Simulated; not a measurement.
# Structure of TlPd₃

TlPd₃, tetragonal, space group I4/mmm (No. 139), with a = 4.138 Å and c = 15.444 Å. This is the relaxed structure, by r²SCAN.

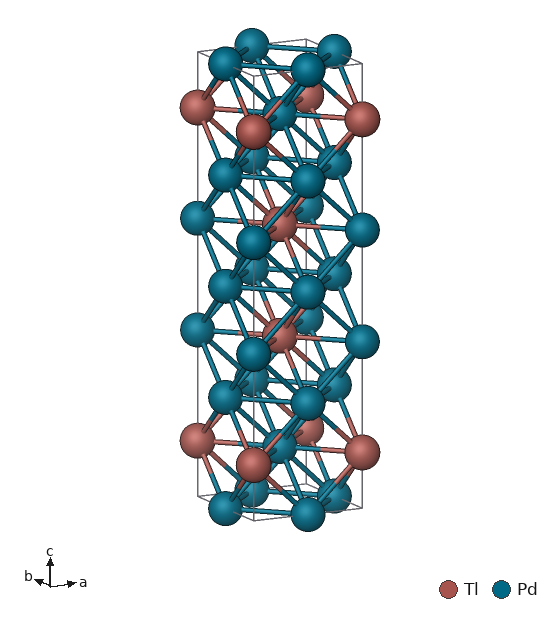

The frame is the conventional cell.

Around each Tl lie twelve Pd, at the corners of a cuboctahedron, 2.83–2.93 Å away. Around each Pd lie eight Pd and four Tl, at the corners of a cuboctahedron, 2.82–2.93 Å away.

With 4 formula units in a cell of 264.5 Å³ the density is 13.15 g/cm³. The run says nothing on whether this crystal structure is the stable one.

Cost of the run (cell relaxation, r2SCAN, TlPd3, 8 atoms, k-mesh 13×13×13, cutoff 500 eV): 15 min of wall time on 1 thread of Arm Neoverse V1, shared host.
